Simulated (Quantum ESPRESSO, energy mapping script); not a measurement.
# MnS: exchange couplings from total energies

Aim: the exchange couplings of MnS from the energies of a few collinear orders, and the ordering temperature that they give.

Method: PBE with U = 4 eV on Mn d, ortho-atomic projectors; plane waves, U on orthogonalised atomic orbitals unless named otherwise, collinear spin, no spin–orbit coupling, in Quantum ESPRESSO 7.5.

**Measured values to reproduce.**

“Single-Crystal and Powder Neutron Diffraction Study of FeXMn1-XS Solid Solutions” (2011, arxiv:1108.4537) reports for MnS, rock salt, by neutron diffraction (x = 0): ordering temperature (Neel temperature) 150 K.

The database entry behind the starting cell differs from later determinations by our own check (an axis about 0.2 % short against later determinations), so it need not match the best structure at ambient conditions.

### Step 1. The structure

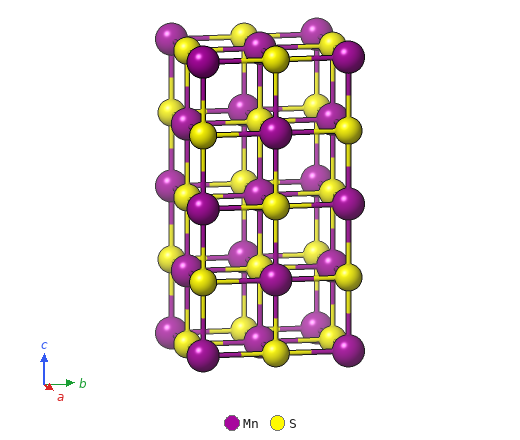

Start, viewed slightly off an axis; manganese purple, sulfur yellow. 1×1×2 cells are drawn. This picture shows the conventional cell, with its axes. Some periodic images of atoms are drawn too.

As a file:

```cif
data_structure
_symmetry_space_group_name_H-M 'P 1'
_symmetry_Int_Tables_number 1
_cell_length_a 3.6833
_cell_length_b 3.6833
_cell_length_c 3.6833
_cell_angle_alpha 60.000
_cell_angle_beta 60.000
_cell_angle_gamma 60.000
_cell_volume 35.33
loop_
_atom_site_label
_atom_site_type_symbol
_atom_site_fract_x
_atom_site_fract_y
_atom_site_fract_z
_atom_site_occupancy
Mn1 Mn 0.00000 0.00000 0.00000 1
S2 S 0.50000 0.50000 0.50000 1
```

The U corrects the self-interaction that lets semilocal functionals spread d and f electrons too far. Its value here is typed, not computed. These runs use Quantum ESPRESSO.

### Step 2. Run 1 (parallel; cell A, 4 atoms)

The parallel order is the zero of energy for this cell and mesh.

The potential files are GBRV's for PBE; pw.x takes the functional from them.

File pw.in:

```
&control
  calculation = 'scf'
  prefix = 'pw'
  outdir = './tmp/'
  pseudo_dir = './pseudo/'
  verbosity = 'low'
/
&system
  ibrav = 0
  nat = 4
  ntyp = 2
  ecutwfc = 45
  ecutrho = 360
  nbnd = 38
  occupations = 'smearing'
  smearing = 'fd'
  degauss = 0.00367493
  nspin = 2
  starting_magnetization(1) = 0.3000
/
&electrons
  conv_thr = 1.0e-08
  electron_maxstep = 120
  mixing_beta = 0.3
  mixing_mode = 'plain'
/
ATOMIC_SPECIES
  Mn 54.9380 Mn.upf
  S 32.0600 S.upf
CELL_PARAMETERS angstrom
  0.00000000 -2.60450000 -2.60450000
  -2.60450000 0.00000000 -2.60450000
  2.60450000 2.60450000 -5.20900000
ATOMIC_POSITIONS crystal
  Mn 0.50000000 0.50000000 0.50000000
  Mn 0.00000000 0.00000000 0.00000000
  S 0.75000000 0.75000000 0.75000000
  S 0.25000000 0.25000000 0.25000000
K_POINTS automatic
  7 7 7 0 0 0
HUBBARD {ortho-atomic}
U Mn-3d 4
```

Run with:

```sh
$ OMP_NUM_THREADS=1 mpirun -n 4 pw.x -nk 4 -in pw.in > pw.out
```

The program printed:

```text
Program PWSCF v.7.5 starts
[...]
unit-cell volume          =     476.9026 (a.u.)^3
     number of atoms/cell      =            4
[...]
number of electrons       =        42.00
     number of Kohn-Sham states=           38
     kinetic-energy cutoff     =      45.0000  Ry
     charge density cutoff     =     360.0000  Ry
     scf convergence threshold =      1.0E-08
[...]
Exchange-correlation=  SLA  PW   PBX  PBC
[...]
Hubbard projectors: ortho-atomic
     Hubbard parameters of DFT+U (Dudarev formulation) in eV:
[...]
atomic species   magnetization
[...]
12 Sym. Ops., with inversion, found
[...]
number of k points=    44  Fermi-Dirac smearing, width (Ry)=  0.0037
[...]
Number of occupied Hubbard levels =   10.0000
     Atomic wfc used for Hubbard projectors are orthogonalized
[...]
iteration #  1     ecut=    45.00 Ry     beta= 0.30
[...]
Number of occupied Hubbard levels =   10.0065
     total energy              =    -470.47039943 Ry
     estimated scf accuracy    <       0.96824376 Ry
     total magnetization       =    10.00 Bohr mag/cell
     absolute magnetization    =    10.00 Bohr mag/cell
     iteration #  2     ecut=    45.00 Ry     beta= 0.30
[...]
total energy              =    -470.63418614 Ry
     estimated scf accuracy    <       0.04632338 Ry
     total magnetization       =    10.00 Bohr mag/cell
     absolute magnetization    =    10.00 Bohr mag/cell
     iteration #  3     ecut=    45.00 Ry     beta= 0.30
[...]
total energy              =    -470.65036900 Ry
     estimated scf accuracy    <       0.01782516 Ry
     total magnetization       =    10.00 Bohr mag/cell
     absolute magnetization    =    10.00 Bohr mag/cell
     iteration #  4     ecut=    45.00 Ry     beta= 0.30
[...]
total energy              =    -470.65156586 Ry
     estimated scf accuracy    <       0.00167742 Ry
     total magnetization       =    10.00 Bohr mag/cell
     absolute magnetization    =    10.00 Bohr mag/cell
     iteration #  5     ecut=    45.00 Ry     beta= 0.30
[...]
total energy              =    -470.65194017 Ry
     estimated scf accuracy    <       0.00009573 Ry
     total magnetization       =    10.00 Bohr mag/cell
     absolute magnetization    =    10.00 Bohr mag/cell
     iteration #  6     ecut=    45.00 Ry     beta= 0.30
[...]
total energy              =    -470.65195240 Ry
     estimated scf accuracy    <       0.00014558 Ry
     total magnetization       =    10.00 Bohr mag/cell
     absolute magnetization    =    10.00 Bohr mag/cell
     iteration #  7     ecut=    45.00 Ry     beta= 0.30
[...]
total energy              =    -470.65196074 Ry
     estimated scf accuracy    <       0.00001661 Ry
     total magnetization       =    10.00 Bohr mag/cell
     absolute magnetization    =    10.00 Bohr mag/cell
     iteration #  8     ecut=    45.00 Ry     beta= 0.30
[...]
total energy              =    -470.65196747 Ry
     estimated scf accuracy    <       0.00000187 Ry
     total magnetization       =    10.00 Bohr mag/cell
     absolute magnetization    =    10.00 Bohr mag/cell
     iteration #  9     ecut=    45.00 Ry     beta= 0.30
[...]
total energy              =    -470.65196763 Ry
     estimated scf accuracy    <       0.00000058 Ry
     total magnetization       =    10.00 Bohr mag/cell
     absolute magnetization    =    10.00 Bohr mag/cell
     iteration # 10     ecut=    45.00 Ry     beta= 0.30
[...]
total energy              =    -470.65196785 Ry
     estimated scf accuracy    <       0.00000003 Ry
     total magnetization       =    10.00 Bohr mag/cell
     absolute magnetization    =    10.00 Bohr mag/cell
     iteration # 11     ecut=    45.00 Ry     beta= 0.30
[...]
Magnetic moment per site  (integrated on atomic sphere of radius R)
     atom   1 (R=0.292)  charge= 13.1407  magn=  4.5074
     atom   2 (R=0.292)  charge= 13.1411  magn=  4.5075
     atom   3 (R=0.292)  charge=  4.7240  magn=  0.1148
     atom   4 (R=0.292)  charge=  4.7240  magn=  0.1148
     End of self-consistent calculation
     =================== HUBBARD OCCUPATIONS ===================
     ------------------------ ATOM    1 ------------------------
     Tr[ns(  1)] (up, down, total) =   4.97219  0.26134  5.23353
     Atomic magnetic moment for atom   1 =   4.71085
     SPIN  1
     eigenvalues:
       0.991  0.991  0.997  0.997  0.997
     eigenvectors (columns):
      -0.128  0.992  0.000  0.000  0.000
       0.000  0.000  0.577 -0.200 -0.792
      -0.000  0.000  0.577 -0.586  0.569
       0.992  0.128 -0.000 -0.000  0.000
       0.000 -0.000  0.577  0.785  0.223
     occupation matrix ns (before diag.):
       0.991 -0.000 -0.000  0.000  0.000
      -0.000  0.997 -0.000 -0.000 -0.000
      -0.000 -0.000  0.997  0.000 -0.000
[...]
------ SPIN UP ------------
          k = 0.0000 0.0000-0.0000 (  2437 PWs)   bands (ev):
   -72.1961 -72.1957 -40.9291 -40.9225 -40.9225 -40.9216 -40.9215 -40.9215
    -4.0882  -2.6771   2.7859   3.8059   3.8059   4.5605   4.5606   4.5606
     4.6737   4.6737   5.0394   5.0394   5.9307   8.6514   8.6514   8.6515
    10.1353  10.1353  12.0212  13.1101  15.6110  15.6110  18.7847  18.7847
    18.7847  18.7908  20.8712  21.8965  22.2921  22.2921
          k = 0.0505 0.0505-0.0505 (  2454 PWs)   bands (ev):
   -72.1960 -72.1957 -40.9288 -40.9225 -40.9225 -40.9220 -40.9215 -40.9215
    -4.0348  -2.7737   2.9408   3.8401   3.8401   4.5325   4.5621   4.5621
     4.6405   4.6405   5.0155   5.0155   5.9539   8.2822   8.7290   8.7290
    10.0572  10.0572  12.4050  13.2175  15.7755  15.7755  18.2851  18.6193
    18.7793  18.7793  20.8519  20.8519  21.3495  22.0972
          k = 0.1010 0.1010-0.1010 (  2451 PWs)   bands (ev):
   -72.1960 -72.1958 -40.9278 -40.9230 -40.9224 -40.9224 -40.9217 -40.9217
    -3.8792  -3.0213   3.3400   3.9390   3.9390   4.4321   4.4558   4.4558
[...]
18.5294  18.5294  20.1673  20.1674  21.5645  21.6135
          k = 0.1515 0.1515-0.1515 (  2442 PWs)   bands (ev):
[...]
17.7819  17.7819  20.2987  20.2987  20.8591  20.8591
          k =-0.1515 0.0505-0.0505 (  2434 PWs)   bands (ev):
[...]
18.6289  18.8061  19.1714  21.3416  22.1102  22.1914
          k =-0.1010 0.1010-0.1010 (  2439 PWs)   bands (ev):
[...]
18.5294  18.7058  20.1674  20.1674  21.5642  21.7650
          k =-0.0505 0.1515-0.1515 (  2447 PWs)   bands (ev):
[...]
18.1205  18.3135  19.3208  20.9476  21.1887  22.0886
          k =-0.0000 0.2020-0.2020 (  2444 PWs)   bands (ev):
[...]
17.6364  17.7210  19.2786  20.4641  21.6559  22.4833
          k =-0.3030-0.1010 0.1010 (  2457 PWs)   bands (ev):
[...]
16.9898  18.2906  19.6748  19.6974  22.0374  22.4755
          k =-0.2525-0.0505 0.0505 (  2437 PWs)   bands (ev):
[...]
17.5284  18.6565  19.0348  20.3726  21.9675  22.9348
          k =-0.2020-0.0000 0.0000 (  2443 PWs)   bands (ev):
[...]
k =-0.3030 0.1010-0.1010 (  2441 PWs)   bands (ev):
[...]
k =-0.2525 0.1515-0.1515 (  2427 PWs)   bands (ev):
[...]
k =-0.2020 0.2020-0.2020 (  2427 PWs)   bands (ev):
[...]
k =-0.1515 0.2525-0.2525 (  2442 PWs)   bands (ev):
[...]
k =-0.4546-0.0505 0.0505 (  2441 PWs)   bands (ev):
[...]
k =-0.4041 0.0000-0.0000 (  2428 PWs)   bands (ev):
[...]
k =-0.3536 0.0505-0.0505 (  2438 PWs)   bands (ev):
[... cut ...]
[...]
k =-0.4546-0.0505 0.0505 (  2441 PWs)   bands (ev):
[...]
k =-0.6061-0.0000 0.0000 (  2416 PWs)   bands (ev):
[...]
k =-0.2525-0.0505-0.1515 (  2442 PWs)   bands (ev):
[...]
k =-0.2020-0.0000-0.2020 (  2427 PWs)   bands (ev):
[...]
k =-0.1010 0.1010-0.3030 (  2453 PWs)   bands (ev):
[...]
k =-0.4041-0.2020 0.0000 (  2443 PWs)   bands (ev):
[...]
k =-0.4041 0.0000-0.2020 (  2425 PWs)   bands (ev):
[...]
k =-0.3536 0.0505-0.2525 (  2429 PWs)   bands (ev):
[...]
k =-0.3030 0.1010-0.3030 (  2421 PWs)   bands (ev):
[...]
k =-0.2525 0.1515-0.3536 (  2420 PWs)   bands (ev):
[...]
k =-0.5556-0.1515-0.0505 (  2435 PWs)   bands (ev):
[...]
k =-0.5051-0.1010-0.1010 (  2440 PWs)   bands (ev):
[...]
k =-0.4546-0.0505-0.1515 (  2443 PWs)   bands (ev):
[...]
k = 0.5051-0.3030 0.1010 (  2430 PWs)   bands (ev):
[...]
k = 0.6061-0.2020 0.0000 (  2413 PWs)   bands (ev):
[...]
k = 0.6566-0.1515-0.0505 (  2420 PWs)   bands (ev):
[...]
k = 0.3536-0.4546 0.2525 (  2410 PWs)   bands (ev):
[...]
20.3000  21.9347  22.8283  23.0954  23.3566  23.7489
          k = 0.5556-0.4546 0.0505 (  2425 PWs)   bands (ev):
[...]
19.3615  19.5890  22.1493  22.5879  23.3438  24.2634
          k = 0.6061-0.4041 0.0000 (  2422 PWs)   bands (ev):
[...]
18.9843  18.9895  21.6664  23.1628  23.8039  23.8445
          k = 0.6566-0.3536-0.0505 (  2426 PWs)   bands (ev):
[...]
13.6779  14.3418  15.3777  16.3835  17.4931  18.0514  18.0615  18.2835
    18.3893  18.7739  21.4613  23.4121  23.6444  24.6579
          k = 0.4546-0.5556 0.1515 (  2415 PWs)   bands (ev):
   -67.0200 -67.0200 -35.8668 -35.8666 -35.8635 -35.8627 -35.8609 -35.8609
    -2.3213  -2.2727   4.8918   5.0110   6.0633   6.3456   7.2576   7.3189
    12.3077  12.4494  13.1800  13.2365  13.3418  13.4323  13.5807  13.6167
    13.6851  13.7529  14.9739  15.2922  17.0891  17.5062  18.6946  18.9961
    19.4066  19.5334  22.6072  22.9425  23.0169  24.0720
     the Fermi energy is    10.6467 ev
!    total energy              =    -470.65196790 Ry
     estimated scf accuracy    <          5.6E-10 Ry
     smearing contrib. (-TS)   =      -0.00000015 Ry
     internal energy E=F+TS    =    -470.65196775 Ry
     The total energy is F=E-TS. E is the sum of the following terms:
     one-electron contribution =    -264.95176170 Ry
     hartree contribution      =     147.75162951 Ry
     xc contribution           =     -70.54403442 Ry
     ewald contribution        =    -282.98656422 Ry
     Hubbard energy            =       0.07876308 Ry
     total magnetization       =    10.00 Bohr mag/cell
     absolute magnetization    =    10.00 Bohr mag/cell
     convergence has been achieved in  11 iterations
=------------------------------------------------------------------------------=
   JOB DONE.
=------------------------------------------------------------------------------=
```

Run time: 48 s. Hardware: 4 MPI ranks of Arm Neoverse V1, shared host; peak memory 0.65 GiB.

Spin moment in the sphere by atom:

| atom | spin moment in the sphere (μB) |
| --- | --- |
| Mn1 | 4.51 |
| Mn2 | 4.51 |
| S3 | 0.11 |
| S4 | 0.11 |

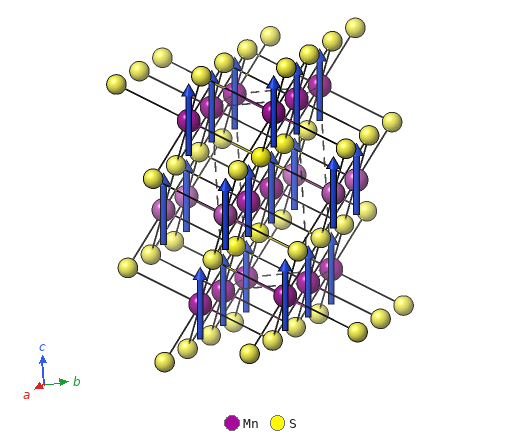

Spin moment in the sphere as arrows, the longest 4.51 μB. Up and down stand for the sign. Arrows give size and sign along the axis of quantisation, drawn up and down the page. 2×1×1 cells are drawn. Some periodic images of atoms are drawn too.

The run ends ferromagnetic.

### Step 3. Compensated +− start in cell A (4 atoms)

This order reverses 6 of the 12 neighbours at 3.68 Å, 6 of the 6 neighbours at 5.21 Å and 12 of the 24 neighbours at 6.38 Å, counted for an average magnetic atom.

Changes to pw.in since step 2:

```diff
@@ -10,6 +10,6 @@
   nat = 4
-  ntyp = 2
+  ntyp = 3
   ecutwfc = 45
   ecutrho = 360
-  nbnd = 38
+  nbnd = 33
   occupations = 'smearing'
@@ -19,2 +19,3 @@
   starting_magnetization(1) = 0.3000
+  starting_magnetization(2) = -0.3000
 /
@@ -27,3 +28,4 @@
 ATOMIC_SPECIES
-  Mn 54.9380 Mn.upf
+  Mn1 54.9380 Mn.upf
+  Mn2 54.9380 Mn.upf
   S 32.0600 S.upf
@@ -34,4 +36,4 @@
 ATOMIC_POSITIONS crystal
-  Mn 0.50000000 0.50000000 0.50000000
-  Mn 0.00000000 0.00000000 0.00000000
+  Mn1 0.50000000 0.50000000 0.50000000
+  Mn2 0.00000000 0.00000000 0.00000000
   S 0.75000000 0.75000000 0.75000000
@@ -41,2 +43,3 @@
 HUBBARD {ortho-atomic}
-U Mn-3d 4
+U Mn1-3d 4
+U Mn2-3d 4
```

The program printed:

```text
[banner, memory and clock lines left out]
Program PWSCF v.7.5 starts
[...]
unit-cell volume          =     476.9026 (a.u.)^3
     number of atoms/cell      =            4
[...]
number of electrons       =        42.00
     number of Kohn-Sham states=           33
     kinetic-energy cutoff     =      45.0000  Ry
     charge density cutoff     =     360.0000  Ry
     scf convergence threshold =      1.0E-08
[...]
Exchange-correlation=  SLA  PW   PBX  PBC
[...]
Hubbard projectors: ortho-atomic
     Hubbard parameters of DFT+U (Dudarev formulation) in eV:
[...]
atomic species   magnetization
[...]
12 Sym. Ops., with inversion, found
[...]
number of k points=    44  Fermi-Dirac smearing, width (Ry)=  0.0037
[...]
Number of occupied Hubbard levels =   10.0000
     Atomic wfc used for Hubbard projectors are orthogonalized
[...]
iteration #  1     ecut=    45.00 Ry     beta= 0.30
[...]
Number of occupied Hubbard levels =   10.0341
     total energy              =    -470.46807826 Ry
     estimated scf accuracy    <       0.98505916 Ry
     total magnetization       =     0.00 Bohr mag/cell
     absolute magnetization    =     9.39 Bohr mag/cell
     iteration #  2     ecut=    45.00 Ry     beta= 0.30
[...]
total energy              =    -470.63987980 Ry
     estimated scf accuracy    <       0.04521983 Ry
     total magnetization       =    -0.00 Bohr mag/cell
     absolute magnetization    =     9.47 Bohr mag/cell
     iteration #  3     ecut=    45.00 Ry     beta= 0.30
[...]
total energy              =    -470.65790700 Ry
     estimated scf accuracy    <       0.01887007 Ry
     total magnetization       =     0.00 Bohr mag/cell
     absolute magnetization    =     9.46 Bohr mag/cell
[...]
total energy              =    -470.66032447 Ry
[...]
iteration # 10     ecut=    45.00 Ry     beta= 0.30
[...]
total energy              =    -470.66032470 Ry
     estimated scf accuracy    <       0.00000047 Ry
     total magnetization       =     0.00 Bohr mag/cell
     absolute magnetization    =     9.47 Bohr mag/cell
     iteration # 11     ecut=    45.00 Ry     beta= 0.30
[...]
Magnetic moment per site  (integrated on atomic sphere of radius R)
     atom   1 (R=0.292)  charge= 13.1496  magn=  4.4255
     atom   2 (R=0.292)  charge= 13.1500  magn= -4.4257
     atom   3 (R=0.292)  charge=  4.7178  magn= -0.0000
[...]
19.4314
          k = 0.0505 0.0505-0.0505 (  2454 PWs)   bands (ev):
[...]
19.4015
          k = 0.1010 0.1010-0.1010 (  2451 PWs)   bands (ev):
[...]
19.1444
          k = 0.1515 0.1515-0.1515 (  2442 PWs)   bands (ev):
[...]
k =-0.1515 0.0505-0.0505 (  2434 PWs)   bands (ev):
[...]
k =-0.1010 0.1010-0.1010 (  2439 PWs)   bands (ev):
[...]
k =-0.0505 0.1515-0.1515 (  2447 PWs)   bands (ev):
[...]
k =-0.3030-0.1010 0.1010 (  2457 PWs)   bands (ev):
[...]
k =-0.2525-0.0505 0.0505 (  2437 PWs)   bands (ev):
[...]
k =-0.2020-0.0000 0.0000 (  2443 PWs)   bands (ev):
[...]
[... cut ...]
[...]
k =-0.6061-0.0000 0.0000 (  2416 PWs)   bands (ev):
[...]
k =-0.2525-0.0505-0.1515 (  2442 PWs)   bands (ev):
[...]
k =-0.2020-0.0000-0.2020 (  2427 PWs)   bands (ev):
[...]
k =-0.4041-0.2020 0.0000 (  2443 PWs)   bands (ev):
[...]
k =-0.3030 0.1010-0.3030 (  2421 PWs)   bands (ev):
[...]
k =-0.2525 0.1515-0.3536 (  2420 PWs)   bands (ev):
[...]
k =-0.5556-0.1515-0.0505 (  2435 PWs)   bands (ev):
[...]
k =-0.5051-0.1010-0.1010 (  2440 PWs)   bands (ev):
[...]
k =-0.4546-0.0505-0.1515 (  2443 PWs)   bands (ev):
[...]
k = 0.5051-0.3030 0.1010 (  2430 PWs)   bands (ev):
[...]
k = 0.6061-0.2020 0.0000 (  2413 PWs)   bands (ev):
[...]
k = 0.6566-0.1515-0.0505 (  2420 PWs)   bands (ev):
[...]
k = 0.3536-0.4546 0.2525 (  2410 PWs)   bands (ev):
[...]
k = 0.5556-0.4546 0.0505 (  2425 PWs)   bands (ev):
[...]
k = 0.6061-0.4041 0.0000 (  2422 PWs)   bands (ev):
[...]
k = 0.6566-0.3536-0.0505 (  2426 PWs)   bands (ev):
[...]
17.9536
          k = 0.4546-0.5556 0.1515 (  2415 PWs)   bands (ev):
[...]
5.6814   6.4840   6.7834   8.1845   8.4334  12.4598  12.8571  13.2222
    13.2861  13.5874  14.3245  14.6242  16.5650  17.0386  18.2069  18.6342
    18.8172
     the Fermi energy is    10.7440 ev
!    total energy              =    -470.66032483 Ry
     estimated scf accuracy    <          7.4E-09 Ry
     smearing contrib. (-TS)   =      -0.00000000 Ry
     internal energy E=F+TS    =    -470.66032483 Ry
     The total energy is F=E-TS. E is the sum of the following terms:
     one-electron contribution =    -265.10914956 Ry
     hartree contribution      =     147.86880474 Ry
     xc contribution           =     -70.52323953 Ry
     ewald contribution        =    -282.98656422 Ry
     Hubbard energy            =       0.08982375 Ry
     total magnetization       =    -0.00 Bohr mag/cell
     absolute magnetization    =     9.47 Bohr mag/cell
     convergence has been achieved in  11 iterations
```

Run time: 44 s. Hardware: 4 MPI ranks; peak memory 0.64 GiB.

Spin moment in the sphere by atom:

| atom | spin moment in the sphere (μB) |
| --- | --- |
| Mn1 | 4.43 |
| Mn2 | -4.43 |
| S3 | 0.00 |
| S4 | 0.00 |

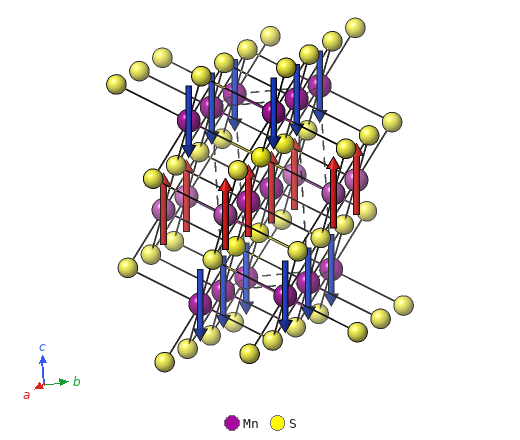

Spin moment in the sphere as arrows, the longest 4.43 μB. Up and down stand for the sign. Arrows give size and sign along the axis of quantisation, drawn up and down the page. The two directions have two colours. 2×1×1 cells are drawn. Some periodic images of atoms are drawn too.

The run ends antiferromagnetic, 56.85 meV a magnetic atom below the parallel order of its cell.

### Step 4. Order 3: parallel, cell B of 4 atoms

A new cell needs its own zero of energy.

This run holds the same structure in another cell (c 6.380 → 5.209 Å, α 73.2 → 90.0°, β 73.2 → 90.0°, γ 60.0 → 90.0°).

File pw.in:

```
&control
  calculation = 'scf'
  prefix = 'pw'
  outdir = './tmp/'
  pseudo_dir = './pseudo/'
  verbosity = 'low'
/
&system
  ibrav = 0
  nat = 4
  ntyp = 2
  ecutwfc = 45
  ecutrho = 360
  nbnd = 38
  occupations = 'smearing'
  smearing = 'fd'
  degauss = 0.00367493
  nspin = 2
  starting_magnetization(1) = 0.3000
/
&electrons
  conv_thr = 1.0e-08
  electron_maxstep = 120
  mixing_beta = 0.3
  mixing_mode = 'plain'
/
ATOMIC_SPECIES
  Mn 54.9380 Mn.upf
  S 32.0600 S.upf
CELL_PARAMETERS angstrom
  0.00000000 -2.60450000 -2.60450000
  0.00000000 2.60450000 -2.60450000
  5.20900000 0.00000000 0.00000000
ATOMIC_POSITIONS crystal
  Mn 0.50000000 0.50000000 0.50000000
  Mn 0.00000000 0.00000000 0.00000000
  S 0.50000000 0.50000000 0.00000000
  S 0.00000000 0.00000000 0.50000000
K_POINTS automatic
  6 6 4 0 0 0
HUBBARD {ortho-atomic}
U Mn-3d 4
```

The program printed:

```text
[banner, memory and clock lines left out]
Program PWSCF v.7.5 starts
[...]
unit-cell volume          =     476.9026 (a.u.)^3
     number of atoms/cell      =            4
[...]
number of electrons       =        42.00
     number of Kohn-Sham states=           38
     kinetic-energy cutoff     =      45.0000  Ry
     charge density cutoff     =     360.0000  Ry
[...]
The total energy is F=E-TS. E is the sum of the following terms:
     one-electron contribution =    -264.95232429 Ry
     hartree contribution      =     147.75271438 Ry
     xc contribution           =     -70.54440681 Ry
     ewald contribution        =    -282.98656422 Ry
     Hubbard energy            =       0.07874041 Ry
     total magnetization       =    10.00 Bohr mag/cell
     absolute magnetization    =    10.00 Bohr mag/cell
     convergence has been achieved in  10 iterations
[key lines of the parts left out:]
!    total energy              =    -470.65184100 Ry
the Fermi energy is    10.6015 ev
```

It took 28 s on 4 MPI ranks; peak memory 0.59 GiB.

The run ends ferromagnetic. For each magnetic atom its energy differs from the parallel run of the first cell by 0.86 meV, an error that one common reference would have brought in.

(Continued in part 2 of 3.)

[Logs and program files are shortened in this print: banners, set-up blocks, solver, clock and traceback lines can be left out without a mark of their own.]

[Logs are printed without paths, hosts, clocks, repeated set-up lines and the standing remarks that a program may print on its own settings, such as how far it seeks lower states.]

[Hosts, paths, dates, database ids (printed as entryN), source tags and the programs' standing remarks are cut or masked in the printed files.]

[Where a cell is said to come from a database of computed structures, the database is the Materials Project.]
